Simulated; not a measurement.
# GaN (F-43m): V_N-Be_Ga, q = −1

Wanted: the geometry of V_N-Be_Ga at charge −1 in GaN (F-43m), and the states that it brings. We take a cell of 54 host atoms with 1 site emptied and Be put on another atom's site.

Method: plane-wave PAW DFT, r2SCAN; relaxation and single points of a defect supercell at fixed charge in a uniform background.

### Step 1. The starting structure

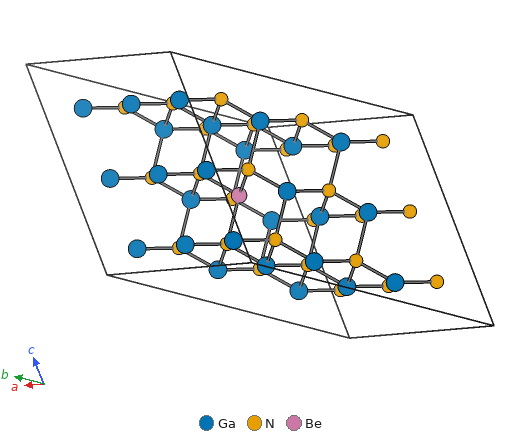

The starting structure, seen from a free direction (gallium blue, nitrogen orange, beryllium pink).

The cell holds 53 atoms: 26 Ga, 26 N and 1 Be. Cell: a = 9.542 Å, b = 9.542 Å, c = 9.542 Å, α = 60.0°, β = 60.0°, γ = 60.0°. It derives from GaN (space group F-43m). Nearest the centre at fractional (0.375, 0.542, 0.375): Be32 at 0.97 Å, N16 at 2.45 Å, N31 at 2.45 Å, Ga44 at 2.45 Å, N33 at 2.45 Å, Ga28 at 2.45 Å, Ga27 at 2.45 Å, N26 at 3.33 Å. The cell carries charge −1.

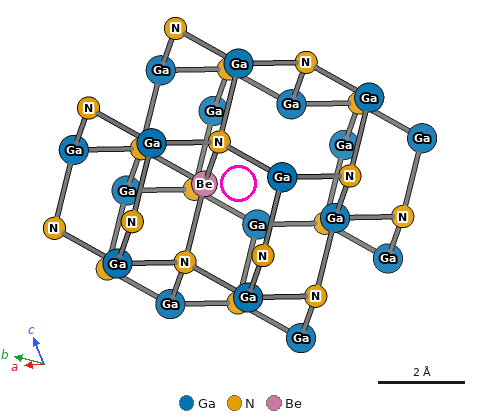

The atoms within 5 Å of the centre. A ring marks the centre wherever it is empty.

Structure file:

```xyz
53
Lattice="0.0000 6.7473 6.7473 6.7473 0.0000 6.7473 6.7473 6.7473 0.0000" Properties=species:S:1:pos:R:3 pbc="T T T"
Ga    0.0000    0.0000    0.0000
N     1.1245    1.1245    1.1245
Ga    2.2491    2.2491    0.0000
N     3.3736    3.3736    1.1245
Ga    4.4982    4.4982    0.0000
N     5.6227    5.6227    1.1245
Ga    2.2491    0.0000    2.2491
N     3.3736    1.1245    3.3736
Ga    4.4982    2.2491    2.2491
N     5.6227    3.3736    3.3736
Ga    6.7473    4.4982    2.2491
N     7.8718    5.6227    3.3736
Ga    4.4982    0.0000    4.4982
N     5.6227    1.1245    5.6227
Ga    6.7473    2.2491    4.4982
N     7.8718    3.3736    5.6227
Ga    8.9964    4.4982    4.4982
N    10.1209    5.6227    5.6227
Ga    0.0000    2.2491    2.2491
N     1.1245    3.3736    3.3736
Ga    2.2491    4.4982    2.2491
N     3.3736    5.6227    3.3736
Ga    4.4982    6.7473    2.2491
N     5.6227    7.8718    3.3736
Ga    2.2491    2.2491    4.4982
N     3.3736    3.3736    5.6227
Ga    4.4982    4.4982    4.4982
Ga    6.7473    6.7473    4.4982
N     7.8718    7.8718    5.6227
Ga    4.4982    2.2491    6.7473
N     5.6227    3.3736    7.8718
Be    6.7473    4.4982    6.7473
N     7.8718    5.6227    7.8718
Ga    8.9964    6.7473    6.7473
N    10.1209    7.8718    7.8718
Ga    0.0000    4.4982    4.4982
N     1.1245    5.6227    5.6227
Ga    2.2491    6.7473    4.4982
N     3.3736    7.8718    5.6227
Ga    4.4982    8.9964    4.4982
N     5.6227   10.1209    5.6227
Ga    2.2491    4.4982    6.7473
N     3.3736    5.6227    7.8718
Ga    4.4982    6.7473    6.7473
N     5.6227    7.8718    7.8718
Ga    6.7473    8.9964    6.7473
N     7.8718   10.1209    7.8718
Ga    4.4982    4.4982    8.9964
N     5.6227    5.6227   10.1209
Ga    6.7473    6.7473    8.9964
N     7.8718    7.8718   10.1209
Ga    8.9964    8.9964    8.9964
N    10.1209   10.1209   10.1209
```

The host's dielectric constants go in as inputs: 6.00 for the electrons alone, 10.56 with the ions, computed on the host (DFPT, PBEsol, on the r2SCAN cell), and a cell off the functional's own equilibrium shifts the ionic part.

The cell's shortest repeat is 9.5 Å.

The total moment is held at 1 μB.

### Step 2. Relaxation, r2SCAN

Random displacements of about 0.05 Å break the site symmetry at the start, so that the relaxation can reach a distorted minimum if there is one. Forces are taken on a 2×2×2 shifted mesh. The cell holds 1 electron more than the neutral one, with a uniform background that keeps it neutral on the whole. The electron count is odd, so at least one spin is unpaired; this run locks the moment at 1 μB.

Contents of qm1_M1.relax/input.yaml:

```yaml
crystal:
  lattice:
    - [0.0, 2.24909694, 2.24909694]
    - [2.24909694, 0.0, 2.24909694]
    - [2.24909694, 2.24909694, 0.0]
  atoms:
    - { symbol: Ga, position: [0.0, 0.0, 0.0] }
    - { symbol: "N", position: [0.25, 0.25, 0.25] }
  supercell: [3, 3, 3]
  defects: [{ vacancy: 27 }, { substitution: { at: 32, symbol: Be } }]
total_charge: -1
basis:
  ecutwfc: 500
  xc_grid: 2
hamiltonian:
  xc: r2scan
  pseudopotentials: { kind: paw, paw: { folder: soft_1 } }
kpoints:
  mp_grid: { grid: [2, 2, 2], shift: [0.5, 0.5, 0.5] }
magnetization:
  spin_polarized: true
  initial_magnetization: 1
  spin_locking: { lock_magnetization: hard }
scf:
  occupations: { method: fixed }
  max_iter: 80
output:
  forces: true
  charged_corrections:
    epsilon: 6.0
    static_epsilon: 10.56
    defect_position: [0.375, 0.541667, 0.375]
relax:
  f_tol: 0.02
  max_steps: 80
  random_displacement: { amplitude: 0.05, seed: 8907 }
checkpoint:
  write: "../qm1_M1.relax.run"
  compress: false
  write_wavefunctions: true
  write_every: 100000
```

The run is started by

```sh
> dft run input.yaml --threads 8 --pin off --max-ram 15073MiB --backend cpu --events-out ev --progress --plain --runs-dir out
```

Numbers of over 12 decimals in the logs are rounded to 6 here.

Log:

```text
[... repeated set-up lines and file paths are left out, and long positions are rounded to six places ...]
Warning: This run holds its total moment fixed (magnetization.spin_locking.lock_magnetization: hard) and mixes its density by anderson or broyden (scf.mixing.algorithm, typed or taken by auto). [...]
Engine: dft, aarch64-unknown-linux-gnu
Pseudopotentials: kind: paw
Pseudopotential: Ga, paw, valence charge 13, recommended cutoff 500 eV (meta_gga), soft_1/Ga.paw
Pseudopotential: N, paw, valence charge 5, recommended cutoff 500 eV (meta_gga), soft_1/N.paw
Pseudopotential: Be, paw, valence charge 2, recommended cutoff 500 eV (meta_gga), soft_1/Be.paw
Functional definition: r2SCAN
  parameter k0 = 0.174
  parameter k1 = 0.065
  parameter a1 = 4.9479
  exchange = r2scan_x(k0 = k0, k1 = k1, a1 = a1)
  correlation = r2scan_c
Crystal: 53 atoms, lattice volume = 614.353 Å³
Basis set: ecut = 500 eV, 15593 PW (Γ), exchange–correlation on 144×144×144 points (8 copies of the dense FFT grid, shifted against one another)
Bands: 289, of which v1, the nominal top of the filled ones, is band 236 counted from 1 (235 counted from 0)
Symmetry: 1 space group operations
k-points: 4 of 8 (time reversal used)
Non-local potential: Ga, projectors of the file, l = 0: 2, l = 1: 2, l = 2: 3, l = 3: 1
Non-local potential: N, projectors of the file, l = 0: 2, l = 1: 2, l = 2: 1
Non-local potential: Be, projectors of the file, l = 0: 2, l = 1: 2, l = 2: 1
PAW form: soft (Blöchl's): semilocal exchange-correlation on the pseudo side does not see the compensation charge
PAW frozen core: Ga, regenerated for the run's functional (the file was generated under x = pbe(κ = 0.804, μ = 0.219515), c = pbe(β = 0.066725))
PAW frozen core: N, regenerated for the run's functional (the file was generated under x = pbe(κ = 0.804, μ = 0.219515), c = pbe(β = 0.066725))
PAW frozen core: Be, regenerated for the run's functional (the file was generated under x = pbe(κ = 0.804, μ = 0.219515), c = pbe(β = 0.066725))
PAW one-centre angular grid: Ga, 590 points (default); XC on 160 Gauss nodes
PAW one-centre angular grid: N, 302 points (default); XC on 160 Gauss nodes
PAW one-centre angular grid: Be, 302 points (default); XC on 224 Gauss nodes
Initial density: superposition of atomic densities (chi_scale 0.1, normalization cell, long waves kept (reshape's long-wave potential 0.17 eV rms))
Starting moments: Σ|m| = 1 μB on 53 of 53 sites
Initial wavefunctions: pseudopotential atomic-orbital guess
Functional: x = r2scan, c = r2scan; τ floored in thin density (d = 2e-4 eV/Å³)
SCF iter   1: F=—  HF=-108674.033894 eV  |F-HF|=—  |Δ(HF+E_count)|=         —  Δρ=5.45e-2 (↑5.22e-2 ↓5.45e-2)  dr2=6.00e1  dr2_τ=1.85e0  dr2_m=3.36e-2  M=1.000 μB ∫|m|=1.029 μB  β_m=1.20  ethr=3.10e-3  ⟨swp⟩=4.2  Hψ=6134  notcnv=0  defer=405
preconditioner: auto → Resta (q_TF=auto, 2.610 Å⁻¹)  ε∞=4.4  [insulator: Δε(μ)=0.165 eV  Ē_g=17.565 eV  n_scr=168 (ndim 8)  ℏωp=32.5 eV  f_vac=0.000  ε∞_Penn≈4.4]
spin=Collinear: Resta preconditioning applied to the charge; magnetization (m = ρ↑ − ρ↓) channel mixes plain (no charge-response kernel on spin).
SCF iter   2: F=—  HF=-108665.026490 eV  |F-HF|=—  |Δ(HF+E_count)|=    9.01e0  Δρ=3.41e-2 (↑3.41e-2 ↓3.37e-2)  dr2=2.10e1  dr2_τ=9.18e-2  dr2_m=1.60e-3  M=1.000 μB ∫|m|=1.078 μB  β_m=1.20  ethr=3.10e-3  ⟨swp⟩=2.0  Hψ=4068  notcnv=0  defer=394  κ⁻¹=1.0e0(r=1)
SCF iter   3: F=—  HF=-108663.839004 eV  |F-HF|=—  |Δ(HF+E_count)|=    1.19e0  Δρ=1.66e-2 (↑1.61e-2 ↓1.66e-2)  dr2=3.66e0  dr2_τ=2.09e-2  dr2_m=1.23e-3  M=1.000 μB ∫|m|=1.112 μB  β_m=1.20  ethr=3.10e-3  ⟨swp⟩=2.0  Hψ=3817  notcnv=0  defer=398  κ⁻¹=7.8e-2(r=2)
SCF iter   4: F=—  HF=-108663.958106 eV  |F-HF|=—  |Δ(HF+E_count)|=   1.19e-1  Δρ=9.19e-3 (↑9.19e-3 ↓9.00e-3)  dr2=1.15e0  dr2_τ=1.06e-2  dr2_m=3.29e-4  M=1.000 μB ∫|m|=1.108 μB  β_m=1.20  ethr=7.76e-4  ⟨swp⟩=2.0  Hψ=2542  notcnv=0  defer=410  κ⁻¹=1.1e-2(r=3)
SCF iter   5: F=—  HF=-108663.926225 eV  |F-HF|=—  |Δ(HF+E_count)|=   3.19e-2  Δρ=2.16e-3 (↑2.16e-3 ↓1.81e-3)  dr2=5.18e-2  dr2_τ=3.49e-4  dr2_m=4.66e-4  M=1.000 μB ∫|m|=1.095 μB  β_m=1.20  ethr=2.43e-4  ⟨swp⟩=2.9  Hψ=2790  notcnv=0  defer=411  κ⁻¹=2.6e-4(r=4)
SCF iter   6: F=—  HF=-108663.952739 eV  |F-HF|=—  |Δ(HF+E_count)|=   2.65e-2  Δρ=1.56e-3 (↑1.29e-3 ↓1.56e-3)  dr2=2.37e-2  dr2_τ=1.40e-4  dr2_m=2.15e-4  M=1.000 μB ∫|m|=1.099 μB  β_m=1.20  ethr=1.10e-5  ⟨swp⟩=2.1  Hψ=2709  notcnv=0  defer=412  κ⁻¹=2.5e-4(r=5)
SCF iter   7: F=—  HF=-108663.971619 eV  |F-HF|=—  |Δ(HF+E_count)|=   1.89e-2  Δρ=3.47e-4 (↑3.47e-4 ↓3.45e-4)  dr2=1.93e-3  dr2_τ=8.43e-6  dr2_m=2.94e-5  M=1.000 μB ∫|m|=1.098 μB  β_m=1.20  ethr=5.04e-6  ⟨swp⟩=2.8  Hψ=3837  notcnv=0  defer=412  κ⁻¹=1.2e-5(r=6)
SCF iter   8: F=—  HF=-108663.971658 eV  |F-HF|=—  |Δ(HF+E_count)|=   3.81e-5  Δρ=1.63e-4 (↑1.63e-4 ↓1.53e-4)  dr2=4.78e-4  dr2_τ=2.93e-6  dr2_m=7.87e-6  M=1.000 μB ∫|m|=1.096 μB  β_m=1.20  ethr=4.10e-7  ⟨swp⟩=2.8  Hψ=4192  notcnv=0  defer=412  κ⁻¹=5.3e-6(r=7)
SCF iter   9: F=—  HF=-108663.971822 eV  |F-HF|=—  |Δ(HF+E_count)|=   1.65e-4  Δρ=7.63e-5 (↑7.63e-5 ↓7.48e-5)  dr2=1.14e-4  dr2_τ=8.11e-7  dr2_m=2.28e-6  M=1.000 μB ∫|m|=1.096 μB  β_m=1.20  ethr=1.02e-7  ⟨swp⟩=2.5  Hψ=4096  notcnv=0  defer=412  κ⁻¹=3.1e-6(r=8)
SCF iter  10: F=—  HF=-108663.971929 eV  |F-HF|=—  |Δ(HF+E_count)|=   1.07e-4  Δρ=3.99e-5 (↑3.99e-5 ↓3.74e-5)  dr2=2.48e-5  dr2_τ=1.69e-7  dr2_m=2.97e-7  M=1.000 μB ∫|m|=1.096 μB  β_m=1.20  ethr=2.42e-8  ⟨swp⟩=2.9  Hψ=3806  notcnv=0  defer=412  κ⁻¹=8.2e-7(r=8)
SCF iter  11: F=—  HF=-108663.971961 eV  |F-HF|=—  |Δ(HF+E_count)|=   3.21e-5  Δρ=2.53e-5 (↑2.23e-5 ↓2.53e-5)  dr2=7.11e-6  dr2_τ=6.15e-8  dr2_m=9.47e-8  M=1.000 μB ∫|m|=1.096 μB  β_m=1.20  ethr=2.12e-9  ⟨swp⟩=3.8  Hψ=6118  notcnv=0  κ⁻¹=2.1e-6(r=8)
SCF iter  12: F=—  HF=-108663.971977 eV  |F-HF|=—  |Δ(HF+E_count)|=   1.56e-5  Δρ=1.27e-5 (↑1.27e-5 ↓1.17e-5)  dr2=1.72e-6  dr2_τ=1.35e-8  dr2_m=6.16e-8  M=1.000 μB ∫|m|=1.096 μB  β_m=1.20  ethr=1.51e-9  ⟨swp⟩=3.0  Hψ=6112  notcnv=0  κ⁻¹=5.4e-7(r=8)
SCF iter  13: F=-108663.971979 eV  HF=-108663.971979 eV  |F-HF|=7.23e-7  |Δ(HF+E_count)|=   1.90e-6  Δρ=8.50e-6 (↑8.50e-6 ↓7.70e-6)  dr2=9.81e-7  dr2_τ=5.27e-9  dr2_m=8.57e-9  M=1.000 μB ∫|m|=1.096 μB  ethr=3.65e-10  ⟨swp⟩=3.0  Hψ=4843  notcnv=0
SCF 1 converged in 13 iterations: F = -108663.971979 eV  dr2 = 9.81e-7
  greatest PAW one-centre occupation: 0.994 electrons in one spin orbital (limit 2), on the Ga atom at site 14 (counted from 0), in its partial waves of l = 2
[...]
SCF iter   4: F=—  HF=-108666.397391 eV  |F-HF|=—  |Δ(HF+E_count)|=   8.30e-6  Δρ=3.80e-5 (↑2.82e-5 ↓3.80e-5)  dr2=2.21e-5  dr2_τ=1.01e-7  dr2_m=6.05e-7  M=1.000 μB ∫|m|=1.125 μB  β_m=1.20  ethr=3.53e-8  ⟨swp⟩=2.0  Hψ=3666  notcnv=0  defer=383  κ⁻¹=9.8e-3(r=3)
SCF iter   5: F=—  HF=-108666.397371 eV  |F-HF|=—  |Δ(HF+E_count)|=   2.04e-5  Δρ=1.50e-5 (↑1.50e-5 ↓1.41e-5)  dr2=4.54e-6  dr2_τ=1.61e-8  dr2_m=8.75e-8  M=1.000 μB ∫|m|=1.125 μB  β_m=1.20  ethr=4.69e-9  ⟨swp⟩=2.9  Hψ=3457  notcnv=0  defer=382  κ⁻¹=3.2e-3(r=4)
SCF iter   6: F=—  HF=-108666.397372 eV  |F-HF|=—  |Δ(HF+E_count)|=   1.48e-6  Δρ=8.86e-6 (↑8.86e-6 ↓8.53e-6)  dr2=1.61e-6  dr2_τ=5.54e-9  dr2_m=3.17e-8  M=1.000 μB ∫|m|=1.125 μB  β_m=1.20  ethr=9.64e-10  ⟨swp⟩=2.0  Hψ=3215  notcnv=0  defer=382  κ⁻¹=7.0e-4(r=5)
SCF iter   7: F=—  HF=-108666.397373 eV  |F-HF|=—  |Δ(HF+E_count)|=   6.07e-7  Δρ=4.39e-6 (↑4.39e-6 ↓3.17e-6)  dr2=2.70e-7  dr2_τ=1.35e-9  dr2_m=8.38e-9  M=1.000 μB ∫|m|=1.125 μB  β_m=1.20  ethr=3.41e-10  ⟨swp⟩=2.0  Hψ=3660  notcnv=0  defer=382  κ⁻¹=1.5e-4(r=6)
SCF iter   8: F=—  HF=-108666.397373 eV  |F-HF|=—  |Δ(HF+E_count)|=   5.28e-8  Δρ=1.69e-6 (↑1.69e-6 ↓1.60e-6)  dr2=4.71e-8  dr2_τ=2.46e-10  dr2_m=5.30e-10  M=1.000 μB ∫|m|=1.125 μB  β_m=1.20  ethr=2.12e-11  ⟨swp⟩=4.0  Hψ=6278  notcnv=0  κ⁻¹=4.2e-5(r=7)
SCF iter   9: F=-108666.397373 eV  HF=-108666.397373 eV  |F-HF|=2.78e-8  |Δ(HF+E_count)|=   5.20e-8  Δρ=8.42e-7 (↑8.42e-7 ↓8.32e-7)  dr2=1.23e-8  dr2_τ=5.73e-11  dr2_m=7.36e-11  M=1.000 μB ∫|m|=1.125 μB  ethr=1.00e-11  ⟨swp⟩=3.0  Hψ=5410  notcnv=0
SCF 13 converged in 9 iterations: F = -108666.397373 eV  dr2 = 1.23e-8
relax step  13: F+E_penalty+E_count = -108666.39737306 eV  Δ(F+E_penalty+E_count) = -3.485e-4 eV  max|allowed force component| = 1.120e-2 eV/Å  Δτ_max = 0.0069 Å  (9 SCF iters, accepted)
NSCF: frozen V_eff on 4 k-points
the band table was solved once a step of the walk had ended and its energy, with any forces and stress, was formed, with the checks that follow a solve (9004 applications of the Hamiltonian). They found nothing against the state; [...]
iter 1 solved again at ethr=2.62e-12 eV; its pass at ethr=3.10e-3 eV (dr2=1.23e-8 eV) is discarded
SCF iter   1: F=—  HF=-108666.397373 eV  |F-HF|=—  |Δ(HF+E_count)|=         —  Δρ=8.43e-7 (↑8.43e-7 ↓8.32e-7)  dr2=1.23e-8  dr2_τ=5.73e-11  dr2_m=7.37e-11  M=1.000 μB ∫|m|=1.125 μB  β_m=1.20  ethr=2.62e-12  ⟨swp⟩=2.2  Hψ=8317  notcnv=0
SCF iter   2: F=-108666.397373 eV  HF=-108666.397373 eV  |F-HF|=1.56e-8  |Δ(HF+E_count)|=   1.51e-8  Δρ=6.24e-7 (↑6.24e-7 ↓6.15e-7)  dr2=7.48e-9  dr2_τ=3.01e-11  dr2_m=3.40e-12  M=1.000 μB ∫|m|=1.125 μB  ethr=2.62e-12  ⟨swp⟩=3.0  Hψ=4242  notcnv=0
SCF 14 converged in 2 iterations: F = -108666.397373 eV  dr2 = 7.48e-9
NSCF: frozen V_eff on 4 k-points
the band table was solved once a step of the walk had ended and its energy, with any forces and stress, was formed, with the checks that follow a solve (6932 applications of the Hamiltonian). They found nothing against the state; [...]
SCF converged after 2 iterations
Stability not checked: this state was not tested for a lower state beside it, because the mixer in use, unlike msr1, does not test its closes by its own steps (another_mixer; see scf.mixing.algorithm and scf.lower_state_search)
Magnetization: 1.0000 μB (236.0000 up, 235.0000 down)
Absolute magnetization: 1.0998 μB (∫|ρ↑−ρ↓|, with the PAW one-centre terms)
Spin contamination: 0.0063 ħ² per cell (⟨S²⟩ above its minimum at these occupations)
Per-site moments (μB) at R_I (Å): [(0.000428713, 0.802429), (0.00254024, 0.803643), (0.000728574, 0.800953), [... 50 left out ...]
Free energy (F): -108666.397373 eV
Harris-Foulkes:  -108666.397373 eV  (|F-HF|=1.56e-8)
Internal energy: -108666.397373 eV  (E = F + TS)
E sigma→0 (E₀):  -108666.397373 eV
Fermi energy:    11.823536 (↑ 11.823536, ↓ 9.147119) eV
--- Per-component energies (eV) ---
  E_band       = -552.071420
  E_kinetic    = 6274.307648
  E_local      = -38093.421042  (includes V_loc(G=0)·N_el)
  E_nonlocal   = -1381.367617
  E_hartree    = 23928.071547
  E_xc         = -3037.662027
  E_vxc        = -3672.261113  (∫ρ·V_xc dr)
  E_paw        = -55725.885100  (= ΣΔE_a)
  E_vpaw       = -11736.229559  (= ΣTr[D̂ρ^β])
  E_aug_tail   = 0.000521  (compensation charges beyond the density's cutoff)
  E_vtau       = 200.756426  (kinetic-family band-sum trace: ∫τ·v_τ [+ j·A + Jᵃ·Aᵃ] dr)
  E_ewald      = -40612.680893
  E_core_change = -17.760411  (= ΣΔE_core)
  E_smearing   = -0.000000  (= −TS)
  E_closure    = -0.000000  (closes the sum)
  E_deformation_potential = -17.641276  (in the stress; not in F)
  Σ components = -108666.397373   (vs F -108666.397373, Δ=0.00e0)
--- Forces (eV/Å), atoms counted from 1 ---
  atom   1  Ga     0.00016057    -0.00000144    -0.00056811
  atom   2  N     -0.00021694     0.00049319    -0.00023121
  [... 7 atoms left out ...]
  atom  10  N     -0.00217519     0.00249072     0.00189514
  [... 5 atoms left out ...]
  atom  16  N      0.00031949    -0.00052631     0.00007579
  [... 9 atoms left out ...]
  atom  26  N     -0.00392551    -0.00294312     0.00005664
  atom  27  Ga    -0.00519155    -0.00646661     0.00190624
  atom  28  Ga    -0.00323667     0.00894380     0.00942321
  [... 2 atoms left out ...]
  atom  31  N     -0.00128471    -0.00162557     0.00095257
  atom  32  Be     0.00171094     0.00202707     0.00007244
  atom  33  N     -0.00084139    -0.00224331    -0.00149794
  [... 10 atoms left out ...]
  atom  44  Ga     0.01110217     0.00161851    -0.01010662
  [... 3 atoms left out ...]
  atom  48  Ga     0.00066112    -0.00019018     0.00058487
  [... 5 atoms left out ...]
  max |Σ_I F_I| component: 3.23e-3 eV/Å
--- Charged-cell corrections in eV (Makov–Payne, q = -1.000 e, ε = 10.560) ---
  F (periodic)     = -108666.397373  (uncorrected; the corrections below are reported, never added to it)
  E_corr1          = +0.231646  (monopole, q²α_M/2εL)
  F Makov-Payne    = -108666.165727  (F + E_corr1; no measured alignment; for a localised charge, not one spread in a band: unchecked)
  no potential alignment in this run, which stands beside a crystal: run the host's input off dft write-host-input, and read the two finished runs by dft place-levels (neither reads a slab, a wire or a sheet, whose cell leaves a vacuum)
--- Band table (eV; the first three rows and the last of 8) ---
  k-point 0 ↑: bands = ["-7.5551", "-7.0978", "-6.9392", "-6.9278", [... 281 left out ...] "18.5331", "18.6761", "18.8963", "19.0676"]
  k-point 1 ↑: bands = ["-7.3877", "-7.2106", "-7.0852", "-6.9822", [... 281 left out ...] "18.3911", "18.5660", "18.6026", "18.7534"]
  [... further k-points left out ...]
--- Relaxed structure (13 steps of the walk, 12 accepted, 0 SCFs on fresh bases) ---
  F+E_penalty+E_count = -108666.39737306 eV   max|allowed force component| = 1.120e-2 eV/Å
  atoms:
    - { symbol: Ga, position: [-0.000397, -0.000367, 0.001882] }
    - { symbol: N, position: [0.081085, 0.084383, 0.085699] }
    [... 7 atoms left out ...]
    - { symbol: N, position: [0.093742, 0.413461, 0.415676] }
    [... 5 atoms left out ...]
    - { symbol: N, position: [0.098712, 0.747704, 0.411697] }
    [... 9 atoms left out ...]
    - { symbol: N, position: [0.417744, 0.417102, 0.081007] }
    - { symbol: Ga, position: [0.353640, 0.330467, 0.333233] }
    - { symbol: Ga, position: [0.342459, 0.333008, 0.658479] }
    [... 2 atoms left out ...]
    - { symbol: N, position: [0.408834, 0.745924, 0.102696] }
    - { symbol: Be, position: [0.314616, 0.718507, 0.318485] }
    - { symbol: N, position: [0.408556, 0.746845, 0.411948] }
    [... 10 atoms left out ...]
    - { symbol: Ga, position: [0.640004, 0.331011, 0.342230] }
    [... 3 atoms left out ...]
    - { symbol: Ga, position: [0.660703, 0.665372, 0.007178] }
    [... 5 atoms left out ...]
```

Run time: 13 min. Hardware: 8 threads of Arm Neoverse V2, shared host; peak memory 9.5 GiB.

(Part 1 of 2 ends here.)

[Logs are printed without paths, hosts, clocks, repeated set-up lines and the standing remarks that a program may print on its own settings, such as how far it seeks lower states.]

[Hosts, paths, dates, database ids (printed as entryN), source tags and the programs' standing remarks are cut or masked in the printed files.]

[A defect's name tells the site on which it was built; relaxed atoms can leave that site.]

[For some hosts the program warned that the k-mesh of the response run may be too coarse for force constants and the static dielectric constant; such warnings are not shown here.]
